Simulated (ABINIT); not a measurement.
# Quasiparticle gap of BN (P6_3/mmc) in ABINIT, part 3 of 3

How does a plane-wave GW calculation on BN (P6_3/mmc) run from the first input to the gap?

ABINIT 10.8.3; LDA and many-body steps on it, plane waves. Known limits of the many-body steps: not at the basis limit; coarse k mesh.

So far. Step 4 (Empty states on the mesh, 6×6×2 mesh, 190 bands): On this mesh the gap is 4.124 eV. Step 5 (Screening, 6×6×2 mesh, 182 bands, screening to 244.9 eV): Local fields lower ε∞ by 7 %. On a Γ-centred mesh this coarse the value itself is usually too large, while a short band sum pulls it down.

## 6. Self-energy, 6×6×2 mesh, 182 bands, screening to 244.9 eV

The self-energy is evaluated for the states that the input lists, and the levels follow from it, in one-shot runs by the linearised quasiparticle equation.

This step: G0W0 on LDA, plane waves, norm-conserving pseudopotentials.

The input, run.abi:

```
acell 3*1.0 Angstrom
rprim 
  2.503989999987 0.000000000003 0.000000000000
  -1.251994999996 2.168518950810 0.000000000000
  0.000000000000 0.000000000000 6.661200000000
ntypat 2
znucl 5 7
natom 4
typat 1 1 2 2
xred 
  0.333333333333 0.666666666667 0.250000000000
  0.666666666667 0.333333333333 0.750000000000
  0.333333333333 0.666666666667 0.750000000000
  0.666666666667 0.333333333333 0.250000000000
pp_dirpath "pseudos"
pseudos "B.upf, N.upf"
ecut 36
ngkpt 6 6 2
nshiftk 1
shiftk 0 0 0
kptopt 1
chksymbreak 0
istwfk *1
occopt 1
irdwfk 1
optdriver 4
nband 182
gwcalctyp 0
ecutsigx 36
symsigma 1
nkptgw 5
kptgw 
  0.3333333333 0.3333333333 0.5000000000
  0.5000000000 0.0000000000 0.0000000000
  0.0000000000 0.0000000000 0.0000000000
  0.0000000000 0.0000000000 0.5000000000
  0.5000000000 0.0000000000 0.5000000000
bdgw 
  7 10
  7 10
  7 10
  5 10
  7 10
ecuteps 9
irdscr 1
ppmodel 1
indata_prefix "in"
outdata_prefix "out"
tmpdata_prefix "tmp"
```

On the command line:

```
$ OMP_NUM_THREADS=1 mpirun -n 4 abinit run.abi > log
```

Numbers of over 12 decimals in the logs are rounded to 6 here.

Output:

```text
.Version 10.8.3 of ABINIT. v10.8.2 released Aug 2026.

 Symmetries : space group P6_3/m m c (#194); Bravais hP (primitive hexag.)
[... echo of the input left out ...]
== DATASET  1 ==================================================================
-   mpi_nproc: 4, omp_nthreads: 1 (-1 if OMP is not activated)

--- !DatasetInfo
iteration_state: {dtset: 1, }
dimensions: {natom: 4, nkpt: 14, mband: 182, nsppol: 1, nspinor: 1, nspden: 1, mpw: 2542, }
cutoff_energies: {ecut:  36.0, pawecutdg:  -1.0, }
electrons: {nelect:   1.60000000E+01, charge:   0.00000000E+00, occopt:   1.00000000E+00, tsmear:   1.00000000E-02, }

 SIGMA: Calculation of the GW corrections

 Based on a program developped by R.W. Godby, V. Olevano, G. Onida, and L. Reining.
 Incorporated in ABINIT by V. Olevano, G.-M. Rignanese, and M. Torrent.
.Using double precision arithmetic ; gwpc =  8

[... cell and pseudopotentials left out ...]
--------------------------------------------------------------------------------

 ==== K-mesh for the wavefunctions ====
 Number of points in the irreducible wedge :    14
[... list of points left out ...]
 Together with 24 symmetry operations and time-reversal symmetry
 yields    72 points in the full Brillouin Zone.

 ==== Q-mesh for screening function ====
 Number of points in the irreducible wedge :    14
[... list of points left out ...]
 Together with 24 symmetry operations and time-reversal symmetry
 yields    72 points in the full Brillouin Zone.

 vcoul_init : cutoff-mode = AUXILIARY_FUNCTION
 q-points for optical limit:   1
     1)      0.000010    0.000020    0.000030
 setmesh: FFT mesh size selected  =    24x   24x   72
          total number of points  =        41472

 Number of electrons calculated from density =   16.0000; Expected =   16.0000
 average of density, n =  0.065550
 r_s =    1.5386
 omega_plasma =   24.6969 [eV]

 === KS Band Gaps ===
  >>>> For spin  1
   Minimum direct gap =   4.5317 [eV], located at k-point      :   0.3333  0.3333  0.5000
   Fundamental gap    =   4.1235 [eV], Top of valence bands at :   0.3333  0.3333  0.5000
                                       Bottom of conduction at :   0.5000  0.0000  0.0000
 SIGMA fundamental parameters:
 PLASMON POLE MODEL  1
 number of plane-waves for SigmaX                 2481
 number of plane-waves for SigmaC and W            311
 number of plane-waves for wavefunctions          2481
 number of bands                                   182
 number of independent spin polarizations            1
 number of spinorial components                      1
 number of k-points in IBZ                          14
 number of q-points in IBZ                          14
 number of symmetry operations                      24
 number of k-points in BZ                           72
 number of q-points in BZ                           72
 number of frequencies for dSigma/dE                 9
 frequency step for dSigma/dE [eV]                0.25
 number of omega for Sigma on real axis              0
 max omega for Sigma on real axis  [eV]           0.00
 zcut for avoiding poles [eV]                     0.10

 EPSILON^-1 parameters (SCR file):
 dimension of the eps^-1 matrix on file            311
 dimension of the eps^-1 matrix used               311
 number of plane-waves for wavefunctions          2481
 number of bands                                   182
 number of q-points in IBZ                          14
 number of frequencies                               2
 number of real frequencies                          1
 number of imag frequencies                          1

 matrix elements of self-energy operator (all in [eV])

 Perturbative Calculation

--- !SelfEnergy_ee
iteration_state: {dtset: 1, }
kpoint     : [   0.333,    0.333,    0.500, ]
spin       : 1
KS_gap     :    4.532
QP_gap     :    6.202
Delta_QP_KS:    1.670
data: !SigmaeeData |
     Band     E0 <VxcDFT>   SigX SigC(E0)      Z dSigC/dE  Sig(E)    E-E0       E
        7   2.518 -16.484 -19.872   2.343   0.797  -0.255 -17.317  -0.833   1.685
        8   2.518 -16.484 -19.872   2.343   0.797  -0.255 -17.317  -0.833   1.685
        9   7.049 -11.120  -5.635  -4.471   0.826  -0.211 -10.282   0.838   7.887
       10   7.049 -11.120  -5.635  -4.471   0.826  -0.211 -10.282   0.838   7.887

--- !SelfEnergy_ee
iteration_state: {dtset: 1, }
kpoint     : [   0.500,    0.000,    0.000, ]
spin       : 1
KS_gap     :    4.560
QP_gap     :    6.242
Delta_QP_KS:    1.682
data: !SigmaeeData |
     Band     E0 <VxcDFT>   SigX SigC(E0)      Z dSigC/dE  Sig(E)    E-E0       E
        7   1.052 -14.770 -18.519   2.505   0.798  -0.254 -15.762  -0.992   0.060
        8   2.081 -16.252 -19.861   2.492   0.795  -0.258 -17.140  -0.888   1.194
        9   6.641 -10.543  -5.349  -4.240   0.834  -0.199  -9.748   0.795   7.436
       10   8.060 -12.660  -7.031  -4.457   0.818  -0.223 -11.702   0.958   9.019

--- !SelfEnergy_ee
iteration_state: {dtset: 1, }
kpoint     : [   0.000,    0.000,    0.000, ]
spin       : 1
KS_gap     :    6.264
QP_gap     :    8.050
Delta_QP_KS:    1.786
data: !SigmaeeData |
     Band     E0 <VxcDFT>   SigX SigC(E0)      Z dSigC/dE  Sig(E)    E-E0       E
        7   1.211 -18.222 -22.786   3.111   0.804  -0.244 -19.389  -1.168   0.043
        8   1.211 -18.222 -22.786   3.111   0.804  -0.244 -19.389  -1.168   0.043
[...]
--- !SelfEnergy_ee
iteration_state: {dtset: 1, }
kpoint     : [   0.000,    0.000,    0.500, ]
spin       : 1
KS_gap     :    8.665
QP_gap     :   10.675
Delta_QP_KS:    2.010
data: !SigmaeeData |
     Band     E0 <VxcDFT>   SigX SigC(E0)      Z dSigC/dE  Sig(E)    E-E0       E
[...]
10   9.857 -11.094  -5.719  -4.362   0.828  -0.207 -10.255   0.839  10.696

--- !SelfEnergy_ee
iteration_state: {dtset: 1, }
kpoint     : [   0.500,    0.000,    0.500, ]
spin       : 1
KS_gap     :    5.534
QP_gap     :    7.315
Delta_QP_KS:    1.781
data: !SigmaeeData |
     Band     E0 <VxcDFT>   SigX SigC(E0)      Z dSigC/dE  Sig(E)    E-E0       E
        7   1.586 -15.522 -19.193   2.489   0.797  -0.255 -16.464  -0.941   0.645
        8   1.586 -15.522 -19.193   2.489   0.797  -0.255 -16.464  -0.941   0.645
        9   7.120 -11.212  -5.954  -4.244   0.829  -0.206 -10.372   0.840   7.960
       10   7.120 -11.212  -5.954  -4.244   0.829  -0.206 -10.372   0.840   7.960

== END DATASET(S) ==============================================================
================================================================================

 -outvars: echo values of variables after computation  --------
           etotal      0.0000000000E+00
            nband         182
             nkpt          14
          spgroup         194
 [... the other variables as echoed above ...]

 Calculation completed.
```

It took 93 s on 4 MPI ranks of Arm Neoverse V1, shared host; peak memory 1.4 GiB.

This step gave:

```
G0W0 gap on the mesh                         : 5.751 eV
starting gap on the mesh                     : 4.124 eV
k of the valence top                         : 0.3333, 0.3333, 0.5
k of the conduction bottom                   : 0.5, 0, 0
Z at the valence top                         : 0.797
Z at the conduction bottom                   : 0.834
least direct G0W0 gap on the computed points : 6.202 eV
```

The gap on the mesh goes from 4.12 eV to 5.75 eV, a correction of +1.63 eV. The start differs from the 4.25 eV found before because the two sample other k points.

Limits: finite bands, cutoff and mesh; coarse k mesh. v1 is the top filled band, c1 the lowest empty one. The levels before and after the correction (eV, zero at the valence-band top of each column):

```
           conduction bottom  valence top
Kohn-Sham               4.12         0.00
     G0W0               5.75         0.00
```

```csv
,level,energy (eV)
Kohn-Sham,(0.333 0.333 0.5) v2-v1,0.000
Kohn-Sham,(0.333 0.333 0.5) c1-c2,4.532
Kohn-Sham,(0.5 0 0) v2,-1.466
Kohn-Sham,(0.5 0 0) v1,-0.436
Kohn-Sham,(0.5 0 0) c1,4.124
Kohn-Sham,(0.5 0 0) c2,5.543
G0W0,(0.333 0.333 0.5) v2-v1,0.000
G0W0,(0.333 0.333 0.5) c1-c2,6.202
G0W0,(0.5 0 0) v2,-1.625
G0W0,(0.5 0 0) v1,-0.491
G0W0,(0.5 0 0) c1,5.751
G0W0,(0.5 0 0) c2,7.334
```

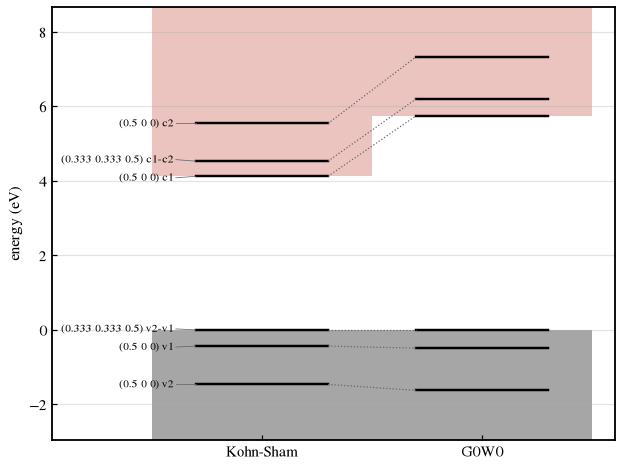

Levels before and after the correction. Shaded: valence and conduction bands.

## 7. Where the time went

Times are wall times on 4 MPI ranks of Arm Neoverse V1, shared host, good to a factor of about two.

```csv
step,time,share,memory (GiB)
ground state,12 s,4 %,0.28
bands along the symmetry lines,14 s,5 %,0.29
empty states on the mesh,59 s,21 %,1.6
screening,1.8 min,38 %,1.2
self-energy,93 s,33 %,1.4
```

## 8. Summary of results

- LDA gap: 4.10 eV, indirect
- G0W0 gap on the mesh: 5.75 eV
- G0W0 gap over the zone (rigid shift): 5.73 eV
- GW settings: 6×6×2 mesh, 182 bands, screening to 244.9 eV, Godby-Needs plasmon pole
- known limits: not at the basis limit; coarse k mesh

**Reading.** G0W0 moves the gap on the mesh from 4.12 eV to 5.75 eV (+1.63 eV), with Z of 0.80 and 0.83 at the edges. The mesh misses the band edges by 0.02 eV in all; a rigid shift gives 5.73 eV for the zone. Local fields lower the RPA ε∞ on this mesh from 4.69 to 4.36; a Γ-centred mesh this coarse tends to raise both, most where the direct gap is narrow, while a short band sum lowers them. Against experiment, by G0W0@LDA: the direct gap of 6.20 eV lies +0.22 eV from the measured 5.98 eV (exciton, quoted 2008). An exciton line or allowed optical edge lies below the quasiparticle gap by the binding energy; a forbidden edge can push the onset above it. The calculation has static nuclei and no excitons; a measured gap holds zero-point and thermal motion, which mostly lowers it. Bands and cutoff are finite, so the gap is not at the basis limit. The miss can reach some tenths of an eV and take either sign; the mesh is an error of its own. The 6×6×2 mesh is coarse for this cell, which bears on the long-range parts of exchange and screening.

[Paths, hosts, dates, memory and timing lines, banners, echoed tables and standing remarks are left out of the program output.]

[Logs are printed without paths, hosts, clocks, repeated set-up lines and the standing remarks that a program may print on its own settings, such as how far it seeks lower states.]

[Runs of the session that timed out or met a known fault of the program may be left out.]

[Hosts, paths, dates, database ids (printed as entryN), source tags and the programs' standing remarks are cut or masked in the printed files.]

[G0W0 gaps are taken among the corrected bands and points alone; a level outside them can change the order at an edge.]

[Where the unnamed code stands beside ABINIT at settings called matched, ABINIT's density can come from a denser mesh and the files from another edition; pairs whose starting gaps differed by over 0.03 eV were left out, so agreement reads better than it is.]
